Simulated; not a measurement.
# Field-gradient calculation, with input and output: W₂B₅

W₂B₅ (R-3m, 7 atoms in the cell), computed with DFT, r2SCAN, plane-wave PAW, default files, scalar-relativistic, no spin polarisation.

It belongs to a series of runs on one base structure; here: functional r2SCAN at the relaxed positions. Figures and captions count atoms from 1; the log counts them from 0 in places.

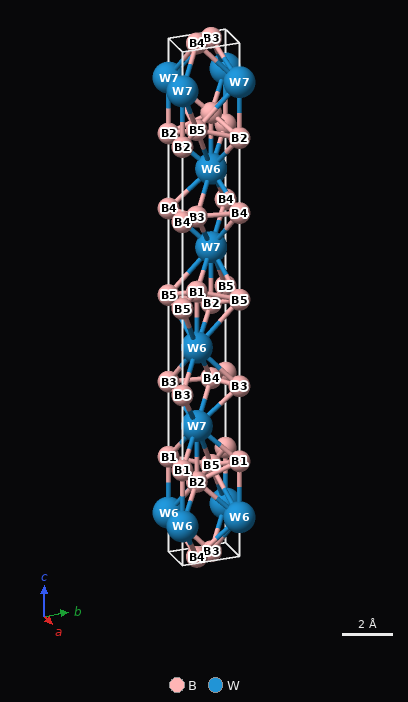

**Figure 1.** The structure as given in the input (ball-and-stick view of the cell 3 times as large as that of the calculation, set on its symmetry axes, seen slightly off an axis; atoms are numbered from 1 in the order of the input).

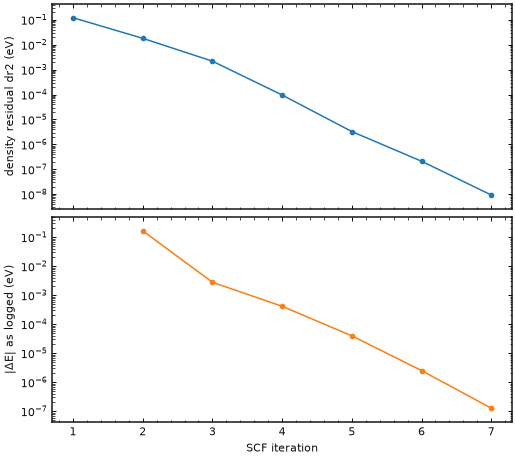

**Figure 2.** Convergence of the self-consistent field: density residual dr2 and size of the energy change against the SCF iteration. The residual falls at every step.

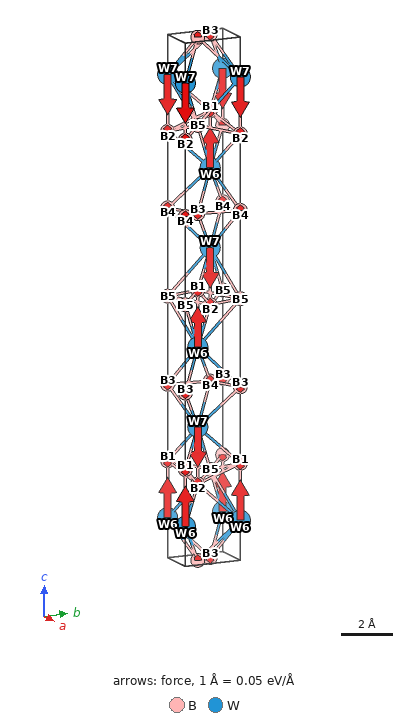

**Figure 3.** Forces on the atoms as red arrows (ball-and-stick view of the cell 3 times as large as that of the calculation, set on its symmetry axes, seen slightly off an axis; atoms are numbered from 1 in the order of the input). The largest act on W6, W7 (0.08 eV/Å). The geometry is not a stationary point of this energy.

The input and output of the run follow.

### Input file
```yaml
crystal:
  lattice:
    - [1.5054994607, 0.8692005189, 6.97667]
    - [-1.5054994607, 0.8692005189, 6.97667]
    - [0.0, -1.7384010378, 6.97667]
  atoms:
    - { symbol: B, position: [0.1851797817, 0.1851797817, 0.1851797817] }
    - { symbol: B, position: [0.8148202183, 0.8148202183, 0.8148202183] }
    - { symbol: B, position: [0.3313440581, 0.3313440581, 0.3313440581] }
    - { symbol: B, position: [0.6686559419, 0.6686559419, 0.6686559419] }
    - { symbol: B, position: [0.5, 0.5, 0.5] }
    - { symbol: W, position: [0.0764069451, 0.0764069451, 0.0764069451] }
    - { symbol: W, position: [0.9235930549, 0.9235930549, 0.9235930549] }
kpoints:
  mp_grid: { grid: [13, 13, 13] }
scf:
  occupations: { method: fermi_dirac, width: 0.05 }
hamiltonian:
  xc: r2scan
  pseudopotentials: { kind: paw }
output:
  forces: true
  stress: true
  populations: true
  efg: { quadrupole_moments_barn: { B: 0.04059 }, contact_densities: true }
```

Run as:
```bash
dft run input.yaml --threads 1 --pin off --max-ram 3072MiB --backend cpu --events-out ev --progress --plain --runs-dir out
```

### The program's output
```
basis.fft_grid_basis auto: the FFT boxes are laid along the combinations [[1, 0, -1], [0, 1, -1], [0, 0, 1]] of the cell's own vectors, 3.011, 3.011 and 7.190 Å long. The dense box has 24×24×54 points. Along the cell's own vectors, as sized, it would have 54×54×54, 5.06 times as many. Of the 12 symmetry operations that the crystal satisfies within crystal.symmetry.tolerance (time reversal apart; of a slab, those that keep its plane) the dense box along the cell's own vectors carries 12, and the one as laid loses 8 of those. basis.fft_grid_basis: typed keeps the cell's own vectors: state it where this run's energies or levels are differenced outside the engine with another run's, or held beside a run that keeps those vectors.
W: output.efg is read without spin–orbit coupling, which moves field gradients at and beside such atoms by some per cent and up to a factor of two; PAW files take it under magnetization.noncollinear and magnetization.spin_orbit
Engine: dft, aarch64-unknown-linux-gnu
Pseudopotentials: kind: paw
Pseudopotential: B, paw, valence charge 3, recommended cutoff 500 eV (meta_gga), B.paw
Pseudopotential: W, paw, valence charge 14, recommended cutoff 500 eV (meta_gga), W.paw
Functional definition: r2SCAN
  parameter k0 = 0.174
  parameter k1 = 0.065
  parameter a1 = 4.9479
  exchange = r2scan_x(k0 = k0, k1 = k1, a1 = a1)
  correlation = r2scan_c
Crystal: 7 atoms, lattice volume = 54.777 Å³
Basis set: ecut = 500 eV, 1399 PW (Γ), FFT grids on a1−a3, a2−a3, a3, exchange–correlation on 96×96×216 points (64 copies of the dense FFT grid, shifted against one another)
Bands: 29, of which v1, the nominal top of the filled ones, is band 22 counted from 1 (21 counted from 0)
Symmetry: 12 space group operations
Space group: R-3m (ITA 166), of the structure as read, at distance tolerance 3.8e-5 Å
k-points: 231 of 2197
Non-local potential: B, projectors of the file, l = 0: 2, l = 1: 2, l = 2: 1
Non-local potential: W, projectors of the file, l = 0: 3, l = 1: 2, l = 2: 2, l = 3: 1
PAW form: soft (Blöchl's): semilocal exchange-correlation on the pseudo side does not see the compensation charge
PAW frozen core: B, regenerated for the run's functional (the file was generated under x = pbe(κ = 0.804, μ = 0.2195149727645171), c = pbe(β = 0.06672455060314922))
PAW frozen core: W, regenerated for the run's functional (the file was generated under x = pbe(κ = 0.804, μ = 0.2195149727645171), c = pbe(β = 0.06672455060314922))
PAW one-centre angular grid: B, 302 points (default); XC on 160 Gauss nodes
PAW one-centre angular grid: W, 590 points (default); XC on 160 Gauss nodes
Initial density: superposition of atomic densities (neutral atoms: chi_scale 0, normalization atom), corrected by the library's trained network
Initial wavefunctions: pseudopotential atomic-orbital guess
Functional: x = r2scan, c = r2scan; τ floored in thin density (d = 2e-4 eV/Å³)
SCF iter   1: F=—  HF=-21574.910025 eV  |F-HF|=—  |Δ(HF+E_count)|=         —  Δρ=1.23e-2  dr2=1.21e-1  dr2_τ=8.98e-1  ethr=1.77e-3  ⟨swp⟩=6.0  Hψ=31744  notcnv=0  defer=11
preconditioner: auto → Kerker (q_TF=auto, 2.620 Å⁻¹)  [metal: Δε(μ)=0.005 eV  Ē_g=10.499 eV  σ=0.050 eV  W_gap=0.03  n_scr=16 (ndim 8)  ℏωp=26.1 eV  f_vac=0.000  D(μ)=1.95/eV (n_scr^D=16)]
SCF iter   2: F=—  HF=-21575.074637 eV  |F-HF|=—  |Δ(HF+E_count)|=   1.65e-1  Δρ=6.46e-3  dr2=1.80e-2  dr2_τ=1.75e-3  ethr=2.81e-4  ⟨swp⟩=2.0  Hψ=13121  notcnv=0  defer=282
SCF iter   3: F=—  HF=-21575.077413 eV  |F-HF|=—  |Δ(HF+E_count)|=   2.78e-3  Δρ=2.23e-3  dr2=2.18e-3  dr2_τ=1.52e-4  ethr=4.18e-5  ⟨swp⟩=2.4  Hψ=9127  notcnv=0  defer=282
SCF iter   4: F=—  HF=-21575.077826 eV  |F-HF|=—  |Δ(HF+E_count)|=   4.13e-4  Δρ=4.01e-4  dr2=9.60e-5  dr2_τ=3.56e-6  ethr=5.06e-6  ⟨swp⟩=2.4  Hψ=10009  notcnv=0  defer=282
SCF iter   5: F=—  HF=-21575.077866 eV  |F-HF|=—  |Δ(HF+E_count)|=   3.95e-5  Δρ=8.65e-5  dr2=3.28e-6  dr2_τ=1.70e-7  ethr=2.23e-7  ⟨swp⟩=2.0  Hψ=10254  notcnv=0  defer=282
SCF iter   6: F=—  HF=-21575.077868 eV  |F-HF|=—  |Δ(HF+E_count)|=   2.51e-6  Δρ=2.56e-5  dr2=2.12e-7  dr2_τ=8.58e-9  ethr=7.63e-9  ⟨swp⟩=2.0  Hψ=10844  notcnv=0  defer=282
SCF iter   7: F=-21575.077869 eV  HF=-21575.077869 eV  |F-HF|=3.02e-10  |Δ(HF+E_count)|=   1.27e-7  Δρ=4.91e-6  dr2=9.36e-9  dr2_τ=3.91e-10  ethr=2.33e-10  ⟨swp⟩=9.8  Hψ=30744  notcnv=0
SCF 1 converged in 7 iterations: F = -21575.077869 eV  dr2 = 9.36e-9
  greatest PAW one-centre occupation: 0.999 electrons in one spin orbital (limit 2), on the W atom at site 6 (counted from 0), in its partial waves of l = 0
SCF converged after 7 iterations
Free energy (F): -21575.077869 eV
Harris-Foulkes:  -21575.077869 eV  (|F-HF|=3.02e-10)
Internal energy: -21575.061563 eV  (E = F + TS)
E sigma→0 (E₀):  -21575.069716 eV
Entropy (-TS):   -0.016306 eV (-2.329 meV/atom)
Fermi energy:    21.687438 eV
--- Per-component energies (eV) ---
  E_band       = -72.650060
  E_kinetic    = 1180.186479
  E_local      = -1342.002812  (includes V_loc(G=0)·N_el)
  E_nonlocal   = 57.583351
  E_hartree    = 509.860454
  E_xc         = -665.810511
  E_vxc        = -742.820345  (∫ρ·V_xc dr)
  E_paw        = -17588.623944  (= ΣΔE_a)
  E_vpaw       = -283.149750  (= ΣTr[D̂ρ^β])
  E_aug_tail   = -0.000114  (compensation charges beyond the density's cutoff)
  E_vtau       = 37.833023  (kinetic-family band-sum trace: ∫τ·v_τ [+ j·A + Jᵃ·Aᵃ] dr)
  E_ewald      = -3724.986358
  E_core_change = -1.268108  (= ΣΔE_core)
  E_smearing   = -0.016306  (= −TS)
  E_closure    = 0.000000  (closes the sum)
  Σ components = -21575.077869   (vs F -21575.077869, Δ=0.00e0)
--- Forces (eV/Å), atoms counted from 1 ---
  atom   1  B      0.00000000    -0.00000000    -0.01375908
  atom   2  B      0.00000000     0.00000000     0.01375908
  atom   3  B      0.00000000    -0.00000000    -0.01233420
  atom   4  B      0.00000000     0.00000000     0.01233420
  atom   5  B      0.00000000     0.00000000     0.00000000
  atom   6  W      0.00000000     0.00000000     0.08238393
  atom   7  W      0.00000000    -0.00000000    -0.08238393
  max |Σ_I F_I| component: 2.78e-17 eV/Å
--- Stress (GPa, compression-positive) ---
       24.805770       0.000000       0.000000
        0.000000      24.805770       0.000000
        0.000000       0.000000      20.843293
  P = ⅓ Tr σ = 23.4849 GPa (234.849 kbar)
--- PAW observables at the nuclei: V_zz in 10²¹ V/m², potentials from the cell's mean, atoms counted from 1 ---
  atom   1  B  V_zz =    -0.304440   η = 0.0000   by run symmetry: allowed   C_q = -0.2988 MHz
            electrostatic potential = -338.879253 V   contact ρ = 484.465673 e/Å³
  atom   2  B  V_zz =    -0.304440   η = 0.0000   by run symmetry: allowed   C_q = -0.2988 MHz
            electrostatic potential = -338.879253 V   contact ρ = 484.465673 e/Å³
  atom   3  B  V_zz =    +0.072945   η = 0.0000   by run symmetry: allowed   C_q = +0.0716 MHz
            electrostatic potential = -339.546107 V   contact ρ = 484.270024 e/Å³
  atom   4  B  V_zz =    +0.072945   η = 0.0000   by run symmetry: allowed   C_q = +0.0716 MHz
            electrostatic potential = -339.546107 V   contact ρ = 484.270024 e/Å³
  atom   5  B  V_zz =    +0.881837   η = 0.0000   by run symmetry: allowed   C_q = +0.8655 MHz
            electrostatic potential = -338.335862 V   contact ρ = 484.382871 e/Å³
  atom   6  W  V_zz =    -0.220154   η = 0.0000   by run symmetry: allowed
            electrostatic potential = -14817.381734 V   contact ρ = 8817875.261491 e/Å³
  atom   7  W  V_zz =    -0.220154   η = 0.0000   by run symmetry: allowed
            electrostatic potential = -14817.381734 V   contact ρ = 8817875.261491 e/Å³
--- Band table (eV; the first three rows and the last of 231) ---
  k-point 0: bands = ["-55.2548", "-55.2496", "-19.3252", "-19.1466", "-18.6671", "-18.6671", "-18.6560", "-18.6560", "2.4389", "6.1221", "9.1373", "14.3207", "14.9205", "16.2230", "16.2230", "16.6035", "16.6035", "17.7525", "17.7525", "19.3779", "19.3779", "19.4136", "20.9255", "20.9255", "22.3819", "22.3819", "23.9930", "24.4019", "24.4019"]
  k-point 1: bands = ["-55.2525", "-55.2473", "-19.3174", "-19.1408", "-18.7051", "-18.6930", "-18.6757", "-18.6645", "2.5534", "6.1956", "9.3334", "14.3781", "14.9123", "15.2697", "15.5831", "16.2432", "16.5033", "17.6121", "18.2814", "19.1218", "19.5566", "20.0222", "20.8233", "21.0002", "22.5707", "22.8328", "24.1819", "24.4154", "24.4740"]
  k-point 2: bands = ["-55.2459", "-55.2407", "-19.2958", "-19.1248", "-18.8090", "-18.7944", "-18.6995", "-18.6879", "2.8891", "6.4165", "9.8885", "13.5072", "14.5786", "14.5912", "14.9807", "15.2583", "16.2238", "17.1075", "18.5231", "18.9343", "19.9682", "20.1172", "21.6430", "21.7917", "22.8841", "23.4708", "23.8208", "24.8126", "25.3645"]
  k-point 230: bands = ["-55.2522", "-55.2475", "-19.2870", "-19.1724", "-18.7063", "-18.6917", "-18.6773", "-18.6629", "2.7749", "5.4552", "11.3536", "11.6765", "15.1988", "15.5242", "16.1357", "16.4021", "16.4800", "18.0376", "18.5449", "18.6639", "19.6923", "19.7556", "20.9945", "21.2004", "22.1231", "22.1577", "23.9411", "24.1841", "25.2009"]
--- Löwdin populations: 7 sites ---
  site symbol       q [e]
     0      B      3.2043
     1      B      3.2043
     2      B      3.3660
     3      B      3.3660
     4      B      3.1265
     5      W     13.2776
     6      W     13.2776
  spilling = 0.004133 (of n_electrons = 43.000000)
```

### File populations.tsv
```
# site	symbol	l	j	q
# orbitals = lowdin
# n_electrons = 43.000000
# spilling = 0.004133
0	B	0_2S	-	0.650874
0	B	1_2P	-	2.553384
1	B	0_2S	-	0.650874
1	B	1_2P	-	2.553384
2	B	0_2S	-	0.678251
2	B	1_2P	-	2.687793
3	B	0_2S	-	0.678251
3	B	1_2P	-	2.687793
4	B	0_2S	-	0.607814
4	B	1_2P	-	2.518645
5	W	0_5S	-	1.931254
5	W	0_6S	-	0.344402
5	W	1_5P	-	5.982325
5	W	2_5D	-	5.019623
6	W	0_5S	-	1.931254
6	W	0_6S	-	0.344402
6	W	1_5P	-	5.982325
6	W	2_5D	-	5.019623
```

### Results in brief

```json
{"quantity": "outcome", "value": "converged"}
{"quantity": "space group (tolerance 0.01 Å)", "value": "R-3m (166)"}
{"quantity": "electrons treated", "value": "43"}
{"quantity": "free energy", "value": "−21575.0779 eV"}
{"quantity": "Fermi energy", "value": "21.687 eV"}
{"quantity": "pressure", "value": "23.48 GPa"}
{"quantity": "field gradient V_zz (10²¹ V/m²)", "value": "B −0.30, B −0.30, B 0.0729, B 0.0729, B 0.88, W −0.22, W −0.22"}
{"quantity": "largest force (length of the vector)", "value": "0.082 eV/Å"}
{"quantity": "hardware", "value": "1 thread of Arm Neoverse V2, 112 GiB of memory available, shared host"}
{"quantity": "wall time", "value": "54 s"}
{"quantity": "peak memory", "value": "0.71 GiB"}
```

The program warns: the field gradients leave out spin–orbit coupling. Spin–orbit coupling is left out, which matters for W. The cell is under a pressure of 23 GPa at this level, so it is not at its equilibrium volume.
